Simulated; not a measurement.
**Run report: Zr3N2, single-point calculation**

- system: Zr3N2 (10 atoms in the cell)
- method: DFT r2SCAN, scalar-relativistic, plane waves, PAW, no spin polarisation

The structure derives from a Materials Project entry. It belongs to a series of runs on one base structure; here: the database's cell and atoms. Figures and captions count atoms from 1; the log counts them from 0 in places.

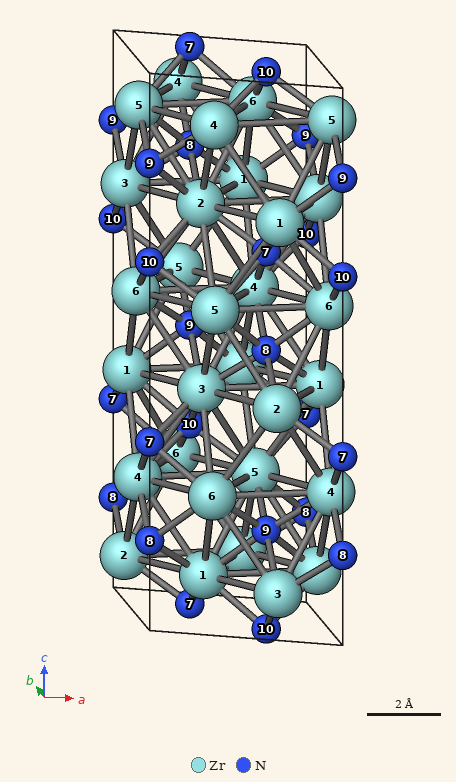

*The structure (ball-and-stick view of the cell 3 times as large as that of the calculation, set on its symmetry axes, seen slightly off an axis; atoms are numbered from 1 in the order of the input). An atom can appear more than once, as a periodic image.*

The input:
```yaml
crystal:
  lattice:
    - [2.8251241387, 1.631086182, 5.2359669055]
    - [-2.8251241387, 1.631086182, 5.2359669055]
    - [0.0, -3.262172364, 5.2359669055]
  atoms:
    - { symbol: Zr, position: [0.42479813, 0.07520187, 0.75] }
    - { symbol: Zr, position: [0.07520187, 0.75, 0.42479813] }
    - { symbol: Zr, position: [0.75, 0.42479813, 0.07520187] }
    - { symbol: Zr, position: [0.25, 0.57520187, 0.92479813] }
    - { symbol: Zr, position: [0.92479812, 0.25, 0.57520187] }
    - { symbol: Zr, position: [0.57520187, 0.92479813, 0.25] }
    - { symbol: "N", position: [0.3385208, 0.3385208, 0.3385208] }
    - { symbol: "N", position: [0.1614792, 0.1614792, 0.1614792] }
    - { symbol: "N", position: [0.8385208, 0.8385208, 0.8385208] }
    - { symbol: "N", position: [0.6614792, 0.6614792, 0.6614792] }
basis:
  ecutwfc: 500
kpoints:
  mp_grid: { grid: [12, 12, 12] }
hamiltonian:
  xc: r2scan
scf:
  occupations: { method: gaussian, width: 0.1 }
output:
  forces: true
  stress: true
  eigenvalues: true
  populations: true
```

Hardware: 2 threads of Oxide Virtual Turin-like (Zen 5), 32 GiB of memory available, shared host.

Command:
```bash
dft run input.yaml --threads 2 --pin off --max-ram 5120MiB --backend cpu --events-out ev --progress --plain --runs-dir out
```

Output:
```
Engine: dft, x86_64-unknown-linux-gnu
Pseudopotentials: kind: paw
Pseudopotential: Zr, paw, valence charge 12, recommended cutoff 500 eV (meta_gga), Zr.paw
Pseudopotential: N, paw, valence charge 5, recommended cutoff 500 eV (meta_gga), N.paw
Functional definition: r2SCAN
  parameter k0 = 0.174
  parameter k1 = 0.065
  parameter a1 = 4.9479
  exchange = r2scan_x(k0 = k0, k1 = k1, a1 = a1)
  correlation = r2scan_c
Crystal: 10 atoms, lattice volume = 144.765 Å³
Basis set: ecut = 500 eV, 3709 PW (Γ), exchange–correlation on 180×180×180 points (64 copies of the dense FFT grid, shifted against one another)
Bands: 56, of which v1, the nominal top of the filled ones, is band 46 counted from 1 (45 counted from 0)
Symmetry: 12 space group operations
Space group: R-3c (ITA 167), of the structure as read, at distance tolerance 5.3e-5 Å
k-points: 189 of 1728
Non-local potential: Zr, projectors of the file, l = 0: 3, l = 1: 2, l = 2: 2, l = 3: 2
Non-local potential: N, projectors of the file, l = 0: 2, l = 1: 2, l = 2: 1
PAW form: soft (Blöchl's): semilocal exchange-correlation on the pseudo side does not see the compensation charge
PAW frozen core: Zr, regenerated for the run's functional (the file was generated under x = pbe(κ = 0.804, μ = 0.2195149727645171), c = pbe(β = 0.06672455060314922))
PAW frozen core: N, regenerated for the run's functional (the file was generated under x = pbe(κ = 0.804, μ = 0.2195149727645171), c = pbe(β = 0.06672455060314922))
PAW one-centre angular grid: Zr, 590 points (default); XC on 160 Gauss nodes
PAW one-centre angular grid: N, 302 points (default); XC on 160 Gauss nodes
Initial density: superposition of atomic densities (neutral atoms: chi_scale 0, normalization atom), corrected by the library's trained network
Initial wavefunctions: pseudopotential atomic-orbital guess
Functional: x = r2scan, c = r2scan; τ floored in thin density (d = 2e-4 eV/Å³)
SCF iter   1: F=—  HF=-26724.954464 eV  |F-HF|=—  |Δ(HF+E_count)|=         —  Δρ=1.47e-2  dr2=4.01e-1  dr2_τ=4.98e-1  ethr=1.77e-3  ⟨swp⟩=5.7  Hψ=42346  notcnv=0  defer=4
preconditioner: auto → Kerker (q_TF=auto, 2.530 Å⁻¹)  [metal: Δε(μ)=0.007 eV  Ē_g=8.142 eV  σ=0.100 eV  W_gap=0.04  n_scr=46 (ndim 8)  ℏωp=20.5 eV  f_vac=0.000  D(μ)=3.82/eV (n_scr^D=20)]
SCF iter   2: F=—  HF=-26725.262044 eV  |F-HF|=—  |Δ(HF+E_count)|=   3.08e-1  Δρ=7.16e-3  dr2=6.96e-2  dr2_τ=6.80e-3  ethr=4.36e-4  ⟨swp⟩=2.0  Hψ=17632  notcnv=0  defer=701
SCF iter   3: F=—  HF=-26725.256858 eV  |F-HF|=—  |Δ(HF+E_count)|=   5.19e-3  Δρ=2.53e-3  dr2=5.32e-3  dr2_τ=5.74e-4  ethr=7.57e-5  ⟨swp⟩=2.8  Hψ=17847  notcnv=0  defer=701
SCF iter   4: F=—  HF=-26725.257959 eV  |F-HF|=—  |Δ(HF+E_count)|=   1.10e-3  Δρ=8.84e-4  dr2=1.47e-3  dr2_τ=7.41e-5  ethr=5.78e-6  ⟨swp⟩=2.0  Hψ=14110  notcnv=0  defer=701
SCF iter   5: F=—  HF=-26725.257952 eV  |F-HF|=—  |Δ(HF+E_count)|=   6.85e-6  Δρ=4.62e-4  dr2=4.52e-4  dr2_τ=3.23e-5  ethr=1.60e-6  ⟨swp⟩=2.0  Hψ=14060  notcnv=0  defer=701
SCF iter   6: F=—  HF=-26725.257877 eV  |F-HF|=—  |Δ(HF+E_count)|=   7.46e-5  Δρ=1.45e-4  dr2=5.08e-5  dr2_τ=3.00e-7  ethr=4.92e-7  ⟨swp⟩=2.0  Hψ=12247  notcnv=0  defer=701
SCF iter   7: F=—  HF=-26725.257911 eV  |F-HF|=—  |Δ(HF+E_count)|=   3.33e-5  Δρ=3.89e-5  dr2=3.42e-6  dr2_τ=5.35e-8  ethr=5.52e-8  ⟨swp⟩=2.0  Hψ=13338  notcnv=0  defer=701
SCF iter   8: F=-26725.257910 eV  HF=-26725.257910 eV  |F-HF|=9.84e-9  |Δ(HF+E_count)|=   5.19e-7  Δρ=3.55e-6  dr2=2.26e-8  dr2_τ=4.11e-10  ethr=1.09e-10  ⟨swp⟩=9.9  Hψ=50035  notcnv=0
SCF 1 converged in 8 iterations: F = -26725.257910 eV  dr2 = 2.26e-8
  greatest PAW one-centre occupation: 0.990 electrons in one spin orbital (limit 2), on the Zr atom at site 5 (counted from 0), in its partial waves of l = 1
```

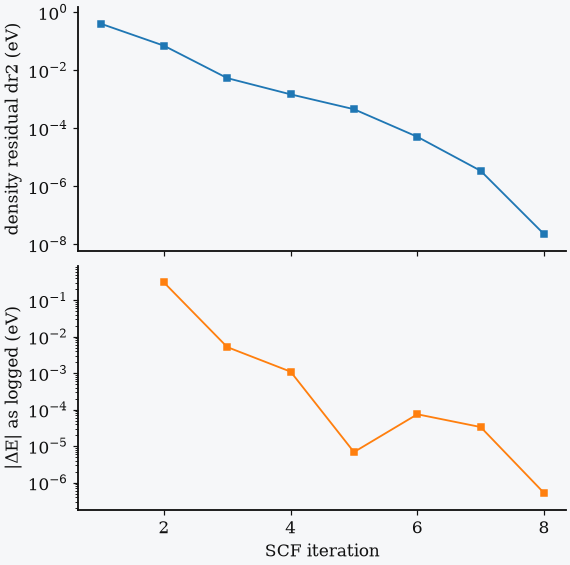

*Convergence of the self-consistent field: density residual dr2 and size of the energy change against the SCF iteration.*

The residual falls at every step.

```
SCF converged after 8 iterations
Free energy (F): -26725.257910 eV
Harris-Foulkes:  -26725.257910 eV  (|F-HF|=9.84e-9)
Internal energy: -26725.239073 eV  (E = F + TS)
E sigma→0 (E₀):  -26725.248492 eV
Entropy (-TS):   -0.018837 eV (-1.884 meV/atom)
Fermi energy:    15.636598 eV
--- Per-component energies (eV) ---
  E_band       = -410.450963
  E_kinetic    = 2531.404912
  E_local      = -4006.188924  (includes V_loc(G=0)·N_el)
  E_nonlocal   = 647.858282
  E_hartree    = 1248.400431
  E_xc         = -1181.190088
  E_vxc        = -1615.736654  (∫ρ·V_xc dr)
  E_paw        = -18337.456916  (= ΣΔE_a)
  E_vpaw       = -558.542008  (= ΣTr[D̂ρ^β])
  E_aug_tail   = 0.000117  (compensation charges beyond the density's cutoff)
  E_vtau       = 93.949734  (kinetic-family band-sum trace: ∫τ·v_τ [+ j·A + Jᵃ·Aᵃ] dr)
  E_ewald      = -7626.960179
  E_core_change = -1.106708  (= ΣΔE_core)
  E_smearing   = -0.018837  (= −TS)
  E_closure    = -0.000000  (closes the sum)
  Σ components = -26725.257910   (vs F -26725.257910, Δ=0.00e0)
--- Forces (eV/Å), atoms counted from 1 ---
  atom   1  Zr     0.00406787     0.00000000     0.00000000
  atom   2  Zr    -0.00203394    -0.00352288    -0.00000000
  atom   3  Zr    -0.00203394     0.00352288     0.00000000
  atom   4  Zr     0.00203394    -0.00352288    -0.00000000
  atom   5  Zr     0.00203394     0.00352288     0.00000000
  atom   6  Zr    -0.00406787     0.00000000     0.00000000
  atom   7  N      0.00000000    -0.00000000    -0.00201794
  atom   8  N      0.00000000     0.00000000     0.00201794
  atom   9  N     -0.00000000    -0.00000000    -0.00201794
  atom  10  N     -0.00000000     0.00000000     0.00201794
  max |Σ_I F_I| component: 1.36e-17 eV/Å
--- Stress (GPa, compression-positive) ---
       -0.267198       0.000000       0.000000
       -0.000000      -0.267198       0.000000
        0.000000       0.000000      -0.126644
  P = ⅓ Tr σ = -0.2203 GPa (-2.203 kbar)
--- Band table (eV; the first three rows and the last of 189) ---
  k-point 0: bands = ["-34.7760", "-34.6238", "-34.6028", "-34.6028", "-34.5942", "-34.5942", "-12.8708", "-12.6113", "-12.4617", "-12.4617", "-12.3572", "-12.3572", "-12.2762", "-12.2249", "-12.1524", "-11.8479", "-11.8479", "-11.8467", "-11.8467", "-11.7693", "-11.7693", "-11.6679", "-11.6679", "-11.6617", "-0.6600", "0.2403", "0.5879", "1.1279", "9.0926", "9.5850", "9.5850", "10.4856", "10.4856", "10.8179", "11.8264", "11.8264", "11.8765", "11.9933", "11.9933", "12.3722", "12.6791", "15.3273", "15.3273", "15.5340", "15.7598", "15.7598", "16.4900", "16.5262", "16.5262", "16.5474", "17.1157", "17.1157", "17.7059", "17.7059", "18.9675", "18.9675"]
  k-point 1: bands = ["-34.7730", "-34.6231", "-34.6059", "-34.6042", "-34.5944", "-34.5932", "-12.8606", "-12.6358", "-12.4789", "-12.4296", "-12.3949", "-12.3618", "-12.2318", "-12.1954", "-12.1277", "-11.8862", "-11.8536", "-11.8405", "-11.8232", "-11.7848", "-11.7748", "-11.6876", "-11.6690", "-11.6651", "-0.6274", "0.2443", "0.5740", "1.1024", "9.1432", "9.6094", "9.6228", "10.4362", "10.5069", "10.8159", "11.7062", "11.7591", "11.8611", "12.0065", "12.0388", "12.3118", "12.8081", "15.2064", "15.2457", "15.3727", "15.6625", "15.9519", "16.2135", "16.5399", "16.5583", "16.5923", "17.1981", "17.4483", "17.7328", "17.7739", "18.8787", "18.8925"]
  k-point 2: bands = ["-34.7641", "-34.6220", "-34.6133", "-34.6070", "-34.5959", "-34.5919", "-12.8307", "-12.6724", "-12.5222", "-12.4403", "-12.4105", "-12.3127", "-12.1589", "-12.1322", "-12.0763", "-11.9316", "-11.8649", "-11.8437", "-11.8219", "-11.8107", "-11.7961", "-11.7343", "-11.6753", "-11.6738", "-0.5337", "0.2570", "0.5337", "1.0283", "9.2877", "9.6796", "9.7256", "10.3441", "10.5687", "10.7810", "11.4918", "11.6181", "11.7993", "12.0066", "12.0573", "12.2046", "13.0692", "14.9574", "15.0077", "15.2405", "15.5046", "15.7003", "16.2699", "16.5234", "16.5618", "16.7943", "17.3956", "17.8455", "17.9206", "17.9932", "18.7674", "18.8238"]
  k-point 188: bands = ["-34.7005", "-34.7005", "-34.5985", "-34.5985", "-34.5985", "-34.5985", "-12.5832", "-12.5832", "-12.3103", "-12.3103", "-12.3103", "-12.3103", "-12.2831", "-12.2831", "-12.0565", "-12.0565", "-11.9524", "-11.9524", "-11.9524", "-11.9524", "-11.7202", "-11.7202", "-11.7202", "-11.7202", "0.1338", "0.1338", "0.4876", "0.4876", "10.2288", "10.2288", "10.3983", "10.3983", "10.3983", "10.3983", "11.3695", "11.3695", "11.3695", "11.3695", "11.4523", "11.4523", "14.4317", "14.4317", "15.0643", "15.0643", "15.0643", "15.0643", "16.7241", "16.7241", "17.7737", "17.7737", "17.7737", "17.7737", "19.3912", "19.3912", "19.3912", "19.3912"]
--- Löwdin populations: 10 sites ---
  site symbol       q [e]
     0     Zr     11.4464
     1     Zr     11.4464
     2     Zr     11.4464
     3     Zr     11.4464
     4     Zr     11.4464
     5     Zr     11.4464
     6      N      5.7013
     7      N      5.7013
     8      N      5.7013
     9      N      5.7013
  spilling = 0.005611 (of n_electrons = 92.000000)
```

File populations.tsv:
```
# site	symbol	l	j	q
# orbitals = lowdin
# n_electrons = 92.000000
# spilling = 0.005611
0	Zr	0_4S	-	1.936513
0	Zr	0_5S	-	0.563363
0	Zr	1_4P	-	5.977891
0	Zr	2_4D	-	2.968673
1	Zr	0_4S	-	1.936513
1	Zr	0_5S	-	0.563363
1	Zr	1_4P	-	5.977891
1	Zr	2_4D	-	2.968673
2	Zr	0_4S	-	1.936513
2	Zr	0_5S	-	0.563363
2	Zr	1_4P	-	5.977891
2	Zr	2_4D	-	2.968673
3	Zr	0_4S	-	1.936513
3	Zr	0_5S	-	0.563363
3	Zr	1_4P	-	5.977891
3	Zr	2_4D	-	2.968673
4	Zr	0_4S	-	1.936513
4	Zr	0_5S	-	0.563363
4	Zr	1_4P	-	5.977891
4	Zr	2_4D	-	2.968673
5	Zr	0_4S	-	1.936513
5	Zr	0_5S	-	0.563363
5	Zr	1_4P	-	5.977891
5	Zr	2_4D	-	2.968673
6	N	0_2S	-	1.519360
6	N	1_2P	-	4.181930
7	N	0_2S	-	1.519360
7	N	1_2P	-	4.181930
8	N	0_2S	-	1.519360
8	N	1_2P	-	4.181930
9	N	0_2S	-	1.519360
9	N	1_2P	-	4.181930
```

Results in brief:

```json
{"quantity": "outcome", "value": "converged"}
{"quantity": "space group (tolerance 0.01 Å)", "value": "R-3c (167)"}
{"quantity": "electrons treated", "value": "92"}
{"quantity": "free energy", "value": "−26725.2579 eV"}
{"quantity": "Fermi energy", "value": "15.637 eV"}
{"quantity": "gap on the k-point mesh", "value": "none (metallic)"}
{"quantity": "pressure", "value": "−0.22 GPa"}
{"quantity": "largest force (length of the vector)", "value": "0.004 eV/Å"}
{"quantity": "wall time", "value": "62 s (CPU time 2 min)"}
{"quantity": "peak memory", "value": "1.7 GiB"}
```
